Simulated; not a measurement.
# B6P6C: geometry relaxation (part 1 of 4)

B6P6C (slab, 13 atoms in the cell), computed with DFT PBEsol, scalar-relativistic, plane waves, PAW, spin-polarised.

The structure derives from a Materials Project entry. The input holds or restrains some coordinates. Forces given for the steps count only the free coordinates. It belongs to a series of runs on one base structure; here: C put at a top P site.

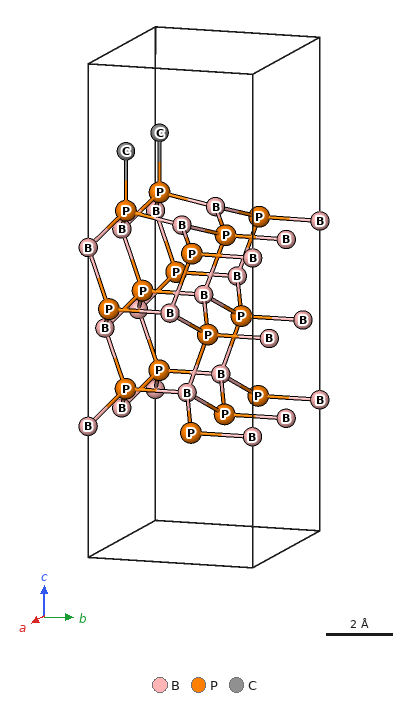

Figure 1. The starting structure (ball-and-stick view of the 2 × 1 repeat of the cell, with the vacuum cut short, seen slightly off an axis). An atom can appear more than once, as a periodic image.

### Input
```yaml
crystal:
  lattice:
    - [3.1792999974, 0.0, 0.0]
    - [0.0, 5.2744374104, 0.0]
    - [0.0, 0.0, 25.4244939827]
  atoms:
    - { symbol: B, position: [0.0, 0.9995477486, 0.3343232713] }
    - { symbol: P, position: [0.0, 0.6254522514, 0.3343232713] }
    - { symbol: B, position: [0.5, 0.4995477486, 0.3704217225] }
    - { symbol: P, position: [0.5, 0.1254522514, 0.3704217225] }
    - { symbol: B, position: [0.5, 0.9995477486, 0.4426186249] }
    - { symbol: P, position: [0.5, 0.6254522514, 0.4426186249] }
    - { symbol: B, position: [0.0, 0.4977698816, 0.4783732625] }
    - { symbol: P, position: [0.0, 0.1264137926, 0.4785288541] }
    - { symbol: B, position: [0.0, 1.00044193, 0.5518063933] }
    - { symbol: P, position: [0.0, 0.6313459263, 0.5523463945] }
    - { symbol: B, position: [0.5, 0.4677117256, 0.5737866685] }
    - { symbol: P, position: [0.5, 0.1275158133, 0.5868928706] }
    - { symbol: C, position: [0.5, 0.1275158133, 0.6592640258], spin: 2.0 }
basis:
  ecutwfc: 420
kpoints:
  mp_grid: { grid: [8, 5, 1] }
hamiltonian:
  xc: pbesol
scf:
  occupations: { method: gaussian, width: 0.05 }
output:
  forces: true
  eigenvalues: true
  populations: true
  write_density: true
  write_potential: true
  elf: true
  volumetric_format: npy
magnetization:
  spin_polarized: true
relax:
  adjacent_minimum: "off"
  f_tol: 0.03
  max_steps: 70
  constraints: [{ sites: [0, 1, 2, 3, 4, 5] }]
efield:
  axis: 3
  dipole_correction: true
  ramp_width: 0.04
```

Launch command:
```bash
dft run input.yaml --threads 1 --pin off --max-ram 2560MiB --backend cpu --events-out ev --progress --plain --runs-dir out
```

### What the program printed
```
Engine: dft, x86_64-unknown-linux-gnu
Pseudopotentials: kind: paw
Pseudopotential: B, paw, valence charge 3, recommended cutoff 420 eV (normal), B.paw
Pseudopotential: P, paw, valence charge 5, recommended cutoff 420 eV (normal), P.paw
Pseudopotential: C, paw, valence charge 4, recommended cutoff 420 eV (normal), C.paw
Functional definition: PBEsol
  exchange = pbesol_x
  correlation = pbesol_c
Crystal: 13 atoms, lattice volume = 426.344 Å³
Basis set: ecut = 420 eV, 8351 PW (Γ), exchange–correlation on 48×72×360 points (8 copies of the dense FFT grid, shifted against one another)
Bands: 40, of which v1, the nominal top of the filled ones, is band 26 counted from 1 (25 counted from 0)
Symmetry: 2 space group operations
k-points: 15 of 40 (time reversal used)
Non-local potential: B, projectors of the file, l = 0: 2, l = 1: 2, l = 2: 1
Non-local potential: P, projectors of the file, l = 0: 2, l = 1: 2, l = 2: 2
Non-local potential: C, projectors of the file, l = 0: 2, l = 1: 2, l = 2: 1
PAW form: soft (Blöchl's): semilocal exchange-correlation on the pseudo side does not see the compensation charge
PAW frozen core: B, regenerated for the run's functional, and the local potential with it (the file was generated under x = pbe(κ = 0.804, μ = 0.2195149727645171), c = pbe(β = 0.06672455060314922))
PAW frozen core: P, regenerated for the run's functional, and the local potential with it (the file was generated under x = pbe(κ = 0.804, μ = 0.2195149727645171), c = pbe(β = 0.06672455060314922))
PAW frozen core: C, regenerated for the run's functional, and the local potential with it (the file was generated under x = pbe(κ = 0.804, μ = 0.2195149727645171), c = pbe(β = 0.06672455060314922))
PAW one-centre angular grid: B, 110 points (default); XC on 64 Gauss nodes
PAW one-centre angular grid: P, 110 points (default); XC on 64 Gauss nodes
PAW one-centre angular grid: C, 110 points (default); XC on 64 Gauss nodes
Initial density: superposition of atomic densities (neutral atoms: chi_scale 0, normalization atom)
Starting moments: Σ|m| = 2 μB on 1 of 13 sites
Initial wavefunctions: pseudopotential atomic-orbital guess
Functional: x = pbesol(κ = 0.804, μ = 0.12345679012345678), c = pbesol(β = 0.046)
SCF iter   1: F=—  HF=-5602.105349 eV  |F-HF|=—  |Δ(HF+E_count)|=         —  Δρ=2.67e-2 (↑2.58e-2 ↓2.67e-2)  dr2=1.22e1  dr2_m=1.87e-1  M=1.256 μB ∫|m|=1.556 μB  β_m=0.30  ethr=3.10e-3  p=-0.000 e·Å  D=-1.06e-7 V/Å  ΔV_dip=0.00 eV  dr2_dipole=1.05e-1  V_vac-E_F(+/−)=6.97/6.97 eV  ⟨swp⟩=8.3  Hψ=7332  notcnv=0  defer=39
efield: sawtooth ramp at fractional position 0.9768 (placed from the atoms, in the widest stretch of the axis that holds none; the zero of the levels goes with the place), width 0.0400; the density the first Hamiltonian is built on has a dipole p = -0.000 e·Å; the dipole correction subtracts the counter field D = -1.06e-7 V/Å, which shifts the + side's vacuum level by +0.00 eV against the − side's; the planar-averaged density in the ramp window peaks in size at 2.8e-7 e/Å³
preconditioner: auto → LDOS  [metal: Δε(μ)=0.033 eV  Ē_g=10.234 eV  σ=0.050 eV  W_gap=0.36  n_scr=40 (ndim 8)  ℏωp=13.0 eV  f_vac=0.556  D(μ)=3.31/eV (n_scr^D=8)]
spin=Collinear: LDOS preconditioning applied to the charge; magnetization (m = ρ↑ − ρ↓) channel mixes plain (no charge-response kernel on spin).
SCF iter   2: F=—  HF=-5599.446586 eV  |F-HF|=—  |Δ(HF+E_count)|=    2.66e0  Δρ=1.64e-2 (↑1.54e-2 ↓1.64e-2)  dr2=3.80e0  dr2_m=1.13e-1  M=1.250 μB ∫|m|=1.540 μB  β_m=0.30  ethr=3.10e-3  p=-0.102 e·Å  D=-4.31e-2 V/Å  ΔV_dip=1.10 eV  dr2_dipole=1.69e-2  V_vac-E_F(+/−)=6.96/5.87 eV  ⟨swp⟩=3.0  Hψ=2410  notcnv=0  defer=234  κ⁻¹=1.0e0(r=1)
SCF iter   3: F=—  HF=-5598.358482 eV  |F-HF|=—  |Δ(HF+E_count)|=    1.09e0  Δρ=7.05e-3 (↑5.98e-3 ↓7.05e-3)  dr2=4.20e-1  dr2_m=7.20e-2  M=1.252 μB ∫|m|=1.523 μB  β_m=0.30  ethr=3.10e-3  p=-0.173 e·Å  D=-7.33e-2 V/Å  ΔV_dip=1.86 eV  dr2_dipole=2.17e-3  V_vac-E_F(+/−)=6.93/5.07 eV  ⟨swp⟩=2.4  Hψ=1946  notcnv=0  defer=234  κ⁻¹=4.8e-2(r=2)
SCF iter   4: F=—  HF=-5598.300858 eV  |F-HF|=—  |Δ(HF+E_count)|=   5.76e-2  Δρ=4.40e-3 (↑3.52e-3 ↓4.40e-3)  dr2=8.83e-2  dr2_m=4.67e-2  M=1.250 μB ∫|m|=1.494 μB  β_m=0.30  ethr=8.07e-4  p=-0.179 e·Å  D=-7.62e-2 V/Å  ΔV_dip=1.94 eV  dr2_dipole=2.68e-3  V_vac-E_F(+/−)=6.92/4.99 eV  ⟨swp⟩=3.2  Hψ=2189  notcnv=0  defer=234  κ⁻¹=6.3e-3(r=3)
SCF iter   5: F=—  HF=-5598.323478 eV  |F-HF|=—  |Δ(HF+E_count)|=   2.26e-2  Δρ=3.20e-3 (↑2.61e-3 ↓3.20e-3)  dr2=2.57e-2  dr2_m=2.98e-2  M=1.250 μB ∫|m|=1.479 μB  β_m=0.30  ethr=1.70e-4  p=-0.180 e·Å  D=-7.64e-2 V/Å  ΔV_dip=1.94 eV  dr2_dipole=8.39e-4  V_vac-E_F(+/−)=6.91/4.97 eV  ⟨swp⟩=2.9  Hψ=1792  notcnv=0  defer=233  κ⁻¹=1.1e-3(r=4)
SCF iter   6: F=—  HF=-5598.342719 eV  |F-HF|=—  |Δ(HF+E_count)|=   1.92e-2  Δρ=2.44e-3 (↑2.06e-3 ↓2.44e-3)  dr2=8.64e-3  dr2_m=1.90e-2  M=1.250 μB ∫|m|=1.467 μB  β_m=0.30  ethr=4.94e-5  p=-0.177 e·Å  D=-7.50e-2 V/Å  ΔV_dip=1.91 eV  dr2_dipole=4.93e-4  V_vac-E_F(+/−)=6.91/5.01 eV  ⟨swp⟩=2.2  Hψ=1417  notcnv=0  defer=233  κ⁻¹=2.3e-4(r=5)
SCF iter   7: F=—  HF=-5598.353302 eV  |F-HF|=—  |Δ(HF+E_count)|=   1.06e-2  Δρ=1.85e-3 (↑1.72e-3 ↓1.85e-3)  dr2=1.39e-3  dr2_m=1.22e-2  M=1.250 μB ∫|m|=1.461 μB  β_m=0.30  ethr=1.66e-5  p=-0.176 e·Å  D=-7.46e-2 V/Å  ΔV_dip=1.90 eV  dr2_dipole=3.76e-5  V_vac-E_F(+/−)=6.91/5.02 eV  ⟨swp⟩=2.5  Hψ=1901  notcnv=0  defer=233  κ⁻¹=3.5e-5(r=6)
SCF iter   8: F=—  HF=-5598.359923 eV  |F-HF|=—  |Δ(HF+E_count)|=   6.62e-3  Δρ=1.48e-3 (↑1.41e-3 ↓1.48e-3)  dr2=4.92e-4  dr2_m=8.08e-3  M=1.250 μB ∫|m|=1.453 μB  β_m=1.20  ethr=2.67e-6  p=-0.176 e·Å  D=-7.46e-2 V/Å  ΔV_dip=1.90 eV  dr2_dipole=7.33e-5  V_vac-E_F(+/−)=6.92/5.02 eV  ⟨swp⟩=2.4  Hψ=1765  notcnv=0  defer=233
Mixer restart at iter 8: flushing history
spin-set hold released at iteration 8 (site moments contracting): the magnetisation degrees of freedom join the quasi-Newton model from the next iteration; the mixer history was flushed
SCF iter   9: F=—  HF=-5598.371477 eV  |F-HF|=—  |Δ(HF+E_count)|=   1.16e-2  Δρ=5.05e-4 (↑4.94e-4 ↓5.05e-4)  dr2=9.86e-4  dr2_m=7.51e-4  M=1.246 μB ∫|m|=1.438 μB  β_m=0.36  ethr=9.47e-7  p=-0.176 e·Å  D=-7.48e-2 V/Å  ΔV_dip=1.90 eV  dr2_dipole=9.65e-6  V_vac-E_F(+/−)=6.93/5.02 eV  ⟨swp⟩=3.6  Hψ=2551  notcnv=0  defer=233
density mixer auto → msr1: a metal under ldos (density of states about μ 0.57 of a free-electron gas's, 40 screened modes)
SCF iter  10: F=—  HF=-5598.372593 eV  |F-HF|=—  |Δ(HF+E_count)|=   1.12e-3  Δρ=3.41e-4 (↑3.26e-4 ↓3.41e-4)  dr2=8.14e-4  dr2_m=2.87e-4  M=1.241 μB ∫|m|=1.434 μB  β_m=0.68  ethr=9.47e-7  p=-0.176 e·Å  D=-7.48e-2 V/Å  ΔV_dip=1.90 eV  dr2_dipole=4.61e-5  V_vac-E_F(+/−)=6.93/5.02 eV  ⟨swp⟩=2.6  Hψ=1993  notcnv=0  defer=227
SCF iter  11: F=—  HF=-5598.373558 eV  |F-HF|=—  |Δ(HF+E_count)|=   9.65e-4  Δρ=1.64e-4 (↑1.14e-4 ↓1.64e-4)  dr2=2.84e-4  dr2_m=5.29e-5  M=1.232 μB ∫|m|=1.425 μB  β_m=0.84  ethr=9.47e-7  p=-0.176 e·Å  D=-7.47e-2 V/Å  ΔV_dip=1.90 eV  dr2_dipole=2.01e-5  V_vac-E_F(+/−)=6.92/5.02 eV  ⟨swp⟩=2.4  Hψ=1782  notcnv=0  defer=227
SCF iter  12: F=—  HF=-5598.373796 eV  |F-HF|=—  |Δ(HF+E_count)|=   2.38e-4  Δρ=1.19e-4 (↑9.14e-5 ↓1.19e-4)  dr2=3.56e-4  dr2_m=2.05e-5  M=1.223 μB ∫|m|=1.416 μB  β_m=0.65  ethr=5.47e-7  p=-0.175 e·Å  D=-7.41e-2 V/Å  ΔV_dip=1.88 eV  dr2_dipole=3.64e-5  V_vac-E_F(+/−)=6.92/5.04 eV  ⟨swp⟩=2.1  Hψ=1794  notcnv=0  defer=224
SCF iter  13: F=—  HF=-5598.373783 eV  |F-HF|=—  |Δ(HF+E_count)|=   1.35e-5  Δρ=7.66e-5 (↑6.70e-5 ↓7.66e-5)  dr2=1.79e-5  dr2_m=1.82e-5  M=1.217 μB ∫|m|=1.412 μB  β_m=0.83  ethr=4.33e-8  p=-0.175 e·Å  D=-7.44e-2 V/Å  ΔV_dip=1.89 eV  dr2_dipole=6.37e-8  V_vac-E_F(+/−)=6.92/5.03 eV  ⟨swp⟩=25.0  Hψ=15888  notcnv=0
SCF iter  14: F=—  HF=-5598.373884 eV  |F-HF|=—  |Δ(HF+E_count)|=   1.01e-4  Δρ=9.97e-5 (↑9.97e-5 ↓7.93e-5)  dr2=3.25e-5  dr2_m=2.97e-5  M=1.202 μB ∫|m|=1.394 μB  β_m=0.91  ethr=3.44e-8  p=-0.175 e·Å  D=-7.43e-2 V/Å  ΔV_dip=1.89 eV  dr2_dipole=3.72e-6  V_vac-E_F(+/−)=6.92/5.03 eV  ⟨swp⟩=17.9  Hψ=12730  notcnv=0
SCF iter  15: F=—  HF=-5598.373946 eV  |F-HF|=—  |Δ(HF+E_count)|=   6.23e-5  Δρ=1.25e-4 (↑1.25e-4 ↓8.68e-5)  dr2=6.63e-5  dr2_m=4.09e-5  M=1.192 μB ∫|m|=1.383 μB  β_m=0.24  ethr=3.44e-8  p=-0.175 e·Å  D=-7.44e-2 V/Å  ΔV_dip=1.89 eV  dr2_dipole=2.33e-6  V_vac-E_F(+/−)=6.92/5.03 eV  ⟨swp⟩=2.1  Hψ=1702  notcnv=0
SCF iter  16: F=-5598.374069 eV  HF=-5598.374102 eV  |F-HF|=3.29e-5  |Δ(HF+E_count)|=   1.56e-4  Δρ=1.84e-4 (↑1.84e-4 ↓1.11e-4)  dr2=1.48e-4  dr2_m=7.80e-5  M=1.169 μB ∫|m|=1.358 μB  β_m=0.49  ethr=3.44e-8  p=-0.175 e·Å  D=-7.44e-2 V/Å  ΔV_dip=1.89 eV  dr2_dipole=1.25e-6  V_vac-E_F(+/−)=6.92/5.03 eV  ⟨swp⟩=2.8  Hψ=2030  notcnv=0
SCF iter  17: F=-5598.374508 eV  HF=-5598.374591 eV  |F-HF|=8.28e-5  |Δ(HF+E_count)|=   4.89e-4  Δρ=3.07e-4 (↑3.07e-4 ↓1.78e-4)  dr2=3.77e-4  dr2_m=2.14e-4  M=1.121 μB ∫|m|=1.308 μB  β_m=0.58  ethr=3.44e-8  p=-0.176 e·Å  D=-7.46e-2 V/Å  ΔV_dip=1.90 eV  dr2_dipole=1.71e-5  V_vac-E_F(+/−)=6.92/5.02 eV  ⟨swp⟩=3.2  Hψ=2441  notcnv=0
SCF iter  18: F=-5598.375526 eV  HF=-5598.376010 eV  |F-HF|=4.84e-4  |Δ(HF+E_count)|=   1.42e-3  Δρ=2.51e-4 (↑2.51e-4 ↓2.34e-4)  dr2=6.51e-4  dr2_m=2.05e-4  M=1.063 μB ∫|m|=1.238 μB  β_m=0.89  ethr=3.44e-8  p=-0.176 e·Å  D=-7.46e-2 V/Å  ΔV_dip=1.90 eV  dr2_dipole=1.70e-4  V_vac-E_F(+/−)=6.90/5.01 eV  ⟨swp⟩=3.9  Hψ=2833  notcnv=0
SCF iter  19: F=-5598.377094 eV  HF=-5598.377520 eV  |F-HF|=4.26e-4  |Δ(HF+E_count)|=   1.51e-3  Δρ=2.28e-4 (↑2.06e-4 ↓2.28e-4)  dr2=6.20e-4  dr2_m=1.30e-4  M=0.945 μB ∫|m|=1.096 μB  β_m=0.96  ethr=3.44e-8  p=-0.178 e·Å  D=-7.56e-2 V/Å  ΔV_dip=1.92 eV  dr2_dipole=1.24e-4  V_vac-E_F(+/−)=6.87/4.95 eV  ⟨swp⟩=4.6  Hψ=3391  notcnv=0  defer=8
SCF iter  20: F=-5598.374823 eV  HF=-5598.374819 eV  |F-HF|=3.62e-6  |Δ(HF+E_count)|=   2.70e-3  Δρ=3.16e-4 (↑3.16e-4 ↓2.09e-4)  dr2=3.06e-4  dr2_m=2.50e-4  M=1.109 μB ∫|m|=1.295 μB  β_m=0.96  ethr=3.44e-8  p=-0.176 e·Å  D=-7.48e-2 V/Å  ΔV_dip=1.90 eV  dr2_dipole=3.00e-5  V_vac-E_F(+/−)=6.92/5.02 eV  ⟨swp⟩=5.0  Hψ=3853  notcnv=0  defer=8  recentre
SCF iter  21: F=-5598.377207 eV  HF=-5598.377591 eV  |F-HF|=3.84e-4  |Δ(HF+E_count)|=   2.77e-3  Δρ=2.19e-4 (↑1.70e-4 ↓2.19e-4)  dr2=5.50e-4  dr2_m=1.15e-4  M=0.953 μB ∫|m|=1.094 μB  β_m=0.98  ethr=3.44e-8  p=-0.179 e·Å  D=-7.60e-2 V/Å  ΔV_dip=1.93 eV  dr2_dipole=6.12e-5  V_vac-E_F(+/−)=6.87/4.94 eV  ⟨swp⟩=5.0  Hψ=3735  notcnv=0  defer=6
SCF iter  22: F=-5598.377534 eV  HF=-5598.378839 eV  |F-HF|=1.30e-3  |Δ(HF+E_count)|=   1.25e-3  Δρ=4.12e-4 (↑4.12e-4 ↓2.03e-4)  dr2=1.57e-3  dr2_m=3.08e-4  M=0.861 μB ∫|m|=0.999 μB  β_m=0.05  ethr=3.44e-8  p=-0.180 e·Å  D=-7.62e-2 V/Å  ΔV_dip=1.94 eV  dr2_dipole=2.18e-4  V_vac-E_F(+/−)=6.87/4.94 eV  ⟨swp⟩=4.3  Hψ=3270  notcnv=0  defer=25
SCF iter  23: F=-5598.376965 eV  HF=-5598.379562 eV  |F-HF|=2.60e-3  |Δ(HF+E_count)|=   7.23e-4  Δρ=4.42e-4 (↑4.42e-4 ↓2.06e-4)  dr2=2.39e-3  dr2_m=3.13e-4  M=0.811 μB ∫|m|=0.958 μB  β_m=0.91  ethr=3.44e-8  p=-0.181 e·Å  D=-7.68e-2 V/Å  ΔV_dip=1.95 eV  dr2_dipole=7.90e-4  V_vac-E_F(+/−)=6.87/4.92 eV  ⟨swp⟩=3.5  Hψ=2579  notcnv=0  defer=35  recentre
SCF iter  24: F=-5598.378417 eV  HF=-5598.380143 eV  |F-HF|=1.73e-3  |Δ(HF+E_count)|=   5.81e-4  Δρ=2.73e-4 (↑2.73e-4 ↓1.83e-4)  dr2=1.58e-3  dr2_m=1.29e-4  M=0.777 μB ∫|m|=0.943 μB  β_m=0.92  ethr=3.44e-8  p=-0.180 e·Å  D=-7.65e-2 V/Å  ΔV_dip=1.95 eV  dr2_dipole=4.61e-4  V_vac-E_F(+/−)=6.88/4.93 eV  ⟨swp⟩=3.5  Hψ=2734  notcnv=0  defer=44
SCF iter  25: F=-5598.378373 eV  HF=-5598.379867 eV  |F-HF|=1.49e-3  |Δ(HF+E_count)|=   2.76e-4  Δρ=3.22e-4 (↑3.22e-4 ↓1.67e-4)  dr2=1.34e-3  dr2_m=2.04e-4  M=0.791 μB ∫|m|=0.965 μB  β_m=0.89  ethr=3.44e-8  p=-0.180 e·Å  D=-7.63e-2 V/Å  ΔV_dip=1.94 eV  dr2_dipole=4.55e-4  V_vac-E_F(+/−)=6.88/4.94 eV  ⟨swp⟩=3.4  Hψ=2683  notcnv=0  defer=51
SCF iter  26: F=-5598.379277 eV  HF=-5598.380139 eV  |F-HF|=8.62e-4  |Δ(HF+E_count)|=   2.73e-4  Δρ=2.17e-4 (↑2.17e-4 ↓1.10e-4)  dr2=7.00e-4  dr2_m=9.25e-5  M=0.771 μB ∫|m|=0.960 μB  β_m=0.94  ethr=3.44e-8  p=-0.179 e·Å  D=-7.61e-2 V/Å  ΔV_dip=1.94 eV  dr2_dipole=3.07e-4  V_vac-E_F(+/−)=6.88/4.94 eV  ⟨swp⟩=3.3  Hψ=2453  notcnv=0  defer=53
SCF iter  27: F=-5598.379809 eV  HF=-5598.380216 eV  |F-HF|=4.07e-4  |Δ(HF+E_count)|=   7.71e-5  Δρ=1.19e-4 (↑1.14e-4 ↓1.19e-4)  dr2=3.92e-4  dr2_m=3.68e-5  M=0.755 μB ∫|m|=0.959 μB  β_m=0.85  ethr=3.44e-8  p=-0.177 e·Å  D=-7.53e-2 V/Å  ΔV_dip=1.91 eV  dr2_dipole=1.27e-4  V_vac-E_F(+/−)=6.88/4.97 eV  ⟨swp⟩=3.6  Hψ=2790  notcnv=0  defer=59
SCF iter  28: F=-5598.379910 eV  HF=-5598.380274 eV  |F-HF|=3.65e-4  |Δ(HF+E_count)|=   5.80e-5  Δρ=1.05e-4 (↑1.05e-4 ↓8.98e-5)  dr2=2.99e-4  dr2_m=2.75e-5  M=0.755 μB ∫|m|=0.947 μB  β_m=0.91  ethr=3.44e-8  p=-0.178 e·Å  D=-7.56e-2 V/Å  ΔV_dip=1.92 eV  dr2_dipole=1.30e-4  V_vac-E_F(+/−)=6.88/4.96 eV  ⟨swp⟩=3.4  Hψ=2284  notcnv=0  defer=79
SCF iter  29: F=-5598.380231 eV  HF=-5598.380323 eV  |F-HF|=9.24e-5  |Δ(HF+E_count)|=   4.91e-5  Δρ=6.13e-5 (↑6.13e-5 ↓4.50e-5)  dr2=7.73e-5  dr2_m=8.42e-6  M=0.756 μB ∫|m|=0.938 μB  β_m=0.95  ethr=3.44e-8  p=-0.179 e·Å  D=-7.59e-2 V/Å  ΔV_dip=1.93 eV  dr2_dipole=3.27e-5  V_vac-E_F(+/−)=6.88/4.95 eV  ⟨swp⟩=3.1  Hψ=1961  notcnv=0  defer=79
SCF iter  30: F=-5598.380337 eV  HF=-5598.380341 eV  |F-HF|=3.70e-6  |Δ(HF+E_count)|=   1.74e-5  Δρ=2.27e-5 (↑2.27e-5 ↓1.28e-5)  dr2=5.93e-6  dr2_m=8.43e-7  M=0.759 μB ∫|m|=0.935 μB  β_m=0.85  ethr=3.44e-8  p=-0.179 e·Å  D=-7.61e-2 V/Å  ΔV_dip=1.94 eV  dr2_dipole=1.04e-7  V_vac-E_F(+/−)=6.88/4.95 eV  ⟨swp⟩=18.7  Hψ=13309  notcnv=0
SCF iter  31: F=-5598.380340 eV  HF=-5598.380340 eV  |F-HF|=4.87e-8  |Δ(HF+E_count)|=   8.58e-7  Δρ=2.05e-5 (↑2.05e-5 ↓1.36e-5)  dr2=1.64e-6  dr2_m=9.37e-7  M=0.758 μB ∫|m|=0.933 μB  β_m=0.71  ethr=1.14e-8  p=-0.179 e·Å  D=-7.62e-2 V/Å  ΔV_dip=1.94 eV  dr2_dipole=6.59e-8  V_vac-E_F(+/−)=6.88/4.95 eV  ⟨swp⟩=15.4  Hψ=11197  notcnv=0
SCF iter  32: F=-5598.380342 eV  HF=-5598.380342 eV  |F-HF|=6.04e-8  |Δ(HF+E_count)|=   1.52e-6  Δρ=8.29e-6 (↑8.29e-6 ↓7.04e-6)  dr2=3.31e-7  dr2_m=1.94e-7  M=0.758 μB ∫|m|=0.933 μB  β_m=0.86  ethr=3.16e-9  p=-0.180 e·Å  D=-7.62e-2 V/Å  ΔV_dip=1.94 eV  dr2_dipole=2.39e-8  V_vac-E_F(+/−)=6.88/4.95 eV  ⟨swp⟩=13.7  Hψ=10157  notcnv=0
SCF iter  33: F=-5598.380342 eV  HF=-5598.380342 eV  |F-HF|=1.59e-7  |Δ(HF+E_count)|=   5.06e-7  Δρ=3.06e-6 (↑3.06e-6 ↓2.16e-6)  dr2=2.35e-7  dr2_m=1.22e-8  M=0.759 μB ∫|m|=0.933 μB  ethr=6.36e-10  p=-0.180 e·Å  D=-7.62e-2 V/Å  ΔV_dip=1.94 eV  dr2_dipole=9.17e-9  V_vac-E_F(+/−)=6.88/4.95 eV  ⟨swp⟩=12.5  Hψ=9906  notcnv=0
at 5 of the mixer's solves, the last at iteration 23, it left a direction of its history that read negative out of its fit and stepped the other way along it
SCF 1 converged in 33 iterations: F = -5598.380342 eV  dr2 = 2.35e-7
  greatest PAW one-centre occupation: 0.781 electrons in one spin orbital (limit 2), on the P atom at site 1 (counted from 0), in its partial waves of l = 0
```

Run time: the PBEsol relaxation behind this (13 atoms in its input) took 23 min of wall time on one thread of Intel Xeon Platinum 8488C (Sapphire Rapids), with a peak memory of 1 GiB. The host was shared, and the program was a development build.
